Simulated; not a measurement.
# Single-point calculation of SiNH₃F₂

System: SiNH₃F₂.
Method: RKS PBE0-D4/def2-TZVPP.

The geometry is the product side of a reaction. The reaction was set up to form Si1–H4 and Si1–N5 and to break H4–N5 (atoms counted from 1 in the order of the input); sticks are drawn by distance alone. The geometry comes from this level: PBE0-D4/def2-TZVP.

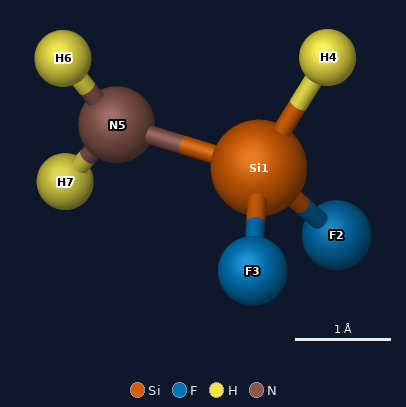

Fig. 1: The input geometry (ball-and-stick view, seen at a tilt; atoms are numbered from 1 in the order of the input). Bond lengths as drawn: F–Si 1.59 Å, H–N 1.01 Å, H–Si 1.47 Å and N–Si 1.68 Å.

**Results in brief**

| quantity | value |
| --- | --- |
| outcome | converged |
| total energy | −14848.2207 eV |
| mean-field energy | −14848.1290 eV |
| dispersion energy | −0.0917 eV |
| SCF solution under orbital rotations | stable |
| HOMO | −8.38 eV |
| LUMO | 0.73 eV |
| hardware | 2 threads of Arm Neoverse V1, 23 GiB of memory available, shared host |
| wall time | 2.6 s (CPU time 4.9 s) |
| peak memory | 0.38 GiB |

**Input file**
```yaml
crystal:
  periodic: [false, false, false]
  atoms:
    - {symbol: Si, position_ang: [-0.165040, -0.597535, -0.145129]}
    - {symbol: F, position_ang: [1.113660, -1.357023, -0.696551]}
    - {symbol: F, position_ang: [-1.181198, -0.582883, -1.368663]}
    - {symbol: H, position_ang: [-0.808374, -1.350976, 0.940742]}
    - {symbol: N, position_ang: [0.320618, 0.925169, 0.385121]}
    - {symbol: H, position_ang: [-0.245773, 1.465139, 1.017190]}
    - {symbol: H, position_ang: [0.966206, 1.498108, -0.132708]}
basis:
  gaussian: {orbitals: def2-TZVPP}
hamiltonian: {xc: pbe0, dispersion: d4}
output: {orbitals: {seedname: orbitals}}
```

Launch command:
```bash
dft run in.yaml --threads 2 --pin off --events-out ev --progress --plain --max-ram 4352MiB
```

**Output**
```
Functional definition: PBE0
  name "PBE0"
  cite "Adamo & Barone, J. Chem. Phys. 110, 6158 (1999) doi:10.1063/1.478522"
  cite "Perdew, Burke & Ernzerhof, Phys. Rev. Lett. 77, 3865 (1996) doi:10.1103/PhysRevLett.77.3865"
  parent pbe
  parameter a = 0.25
  parameter kappa = 0.804
  parameter beta = 0.06672455060314922
  exchange = (1 - a)*pbe_x(kappa = kappa, mu = beta*pi^2/3) + a*exact_x
  correlation = pbe_c(beta = beta)
935 factors; their error is unknown
mean field evaluation 1: about -14840.7104 eV, gradient 6.8e1 eV
mean field evaluation 2: about -14833.8031 eV, gradient 8.9e1 eV
mean field evaluation 4: about -14848.0821 eV, gradient 1.3e0 eV
mean field evaluation 8: about -14848.0877 eV, gradient 1.5e-2 eV
mean field evaluation 16: about -14848.1289 eV, gradient 3.3e-5 eV
mean field -14848.12894982 eV, -545.6586744827 hartree, gradient 3.3e-5 eV, S^2 0.000000; 0 other end points of the search recorded, 0 dependent functions left out
reference -14848.12897468 eV, -545.6586753963 hartree; 21, 21 occupied and 156, 156 virtual orbitals, 935 factors
Total energy: -14848.22065353 eV, -545.6620445317 hartree
```

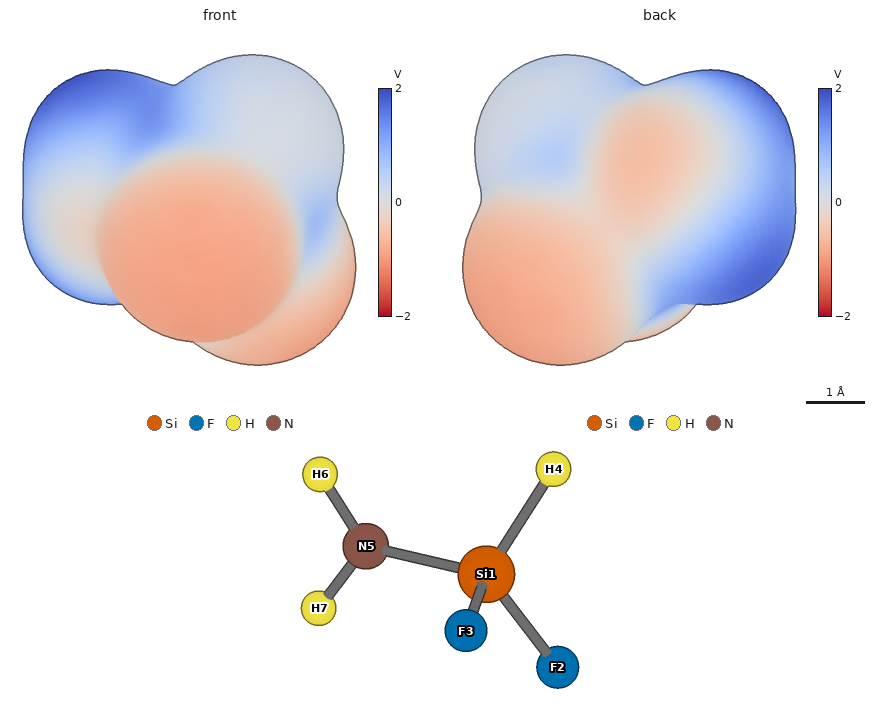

Fig. 2: The molecular electrostatic potential painted on the density surface at 0.001 e/bohr³, seen at a tilt and from behind; the colour scale runs from red (negative) to blue (positive). The bare structure is drawn below in the same view.

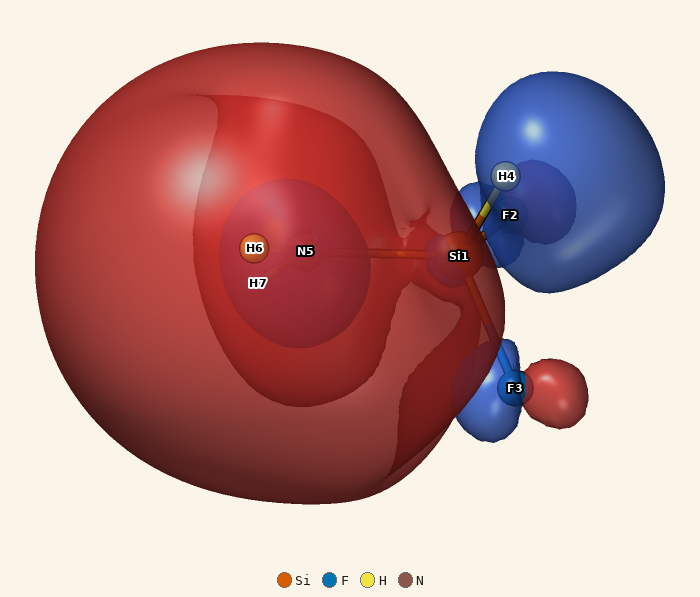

Fig. 3: One frontier orbital at ±0.05 Å⁻³ᐟ² (blue and red are the two phases), seen from the side. The LUMO, at 0.73 eV. By Hirshfeld shares it lies mainly on H6 (25 %), H7 (25 %), Si1 (25 %) and N5 (15 %).

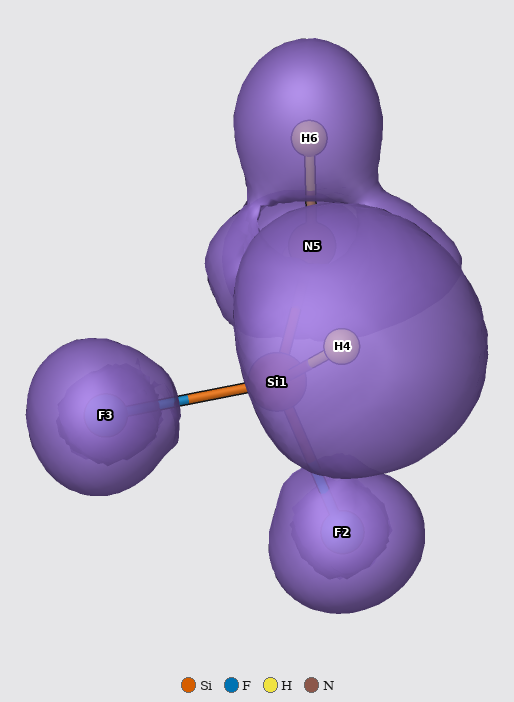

Fig. 4: Isosurface of the ELF at 0.8 (purple), seen at an oblique angle. Core shells and regions of very low density are left out. Values along some short contacts: Si–F (1.59 Å): the ELF peaks at about 0.85 between the atoms, which marks a polar covalent bond.

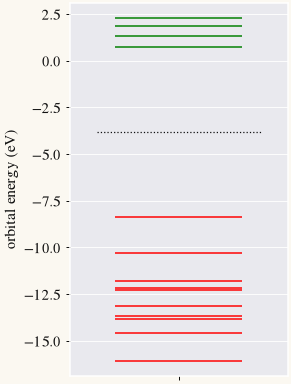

Fig. 5: Orbital energies near the frontier; the dotted line parts filled from empty levels, and levels within 0.02 eV of each other stand side by side. Highest filled −8.38 eV, lowest empty 0.73 eV, 9.11 eV apart.
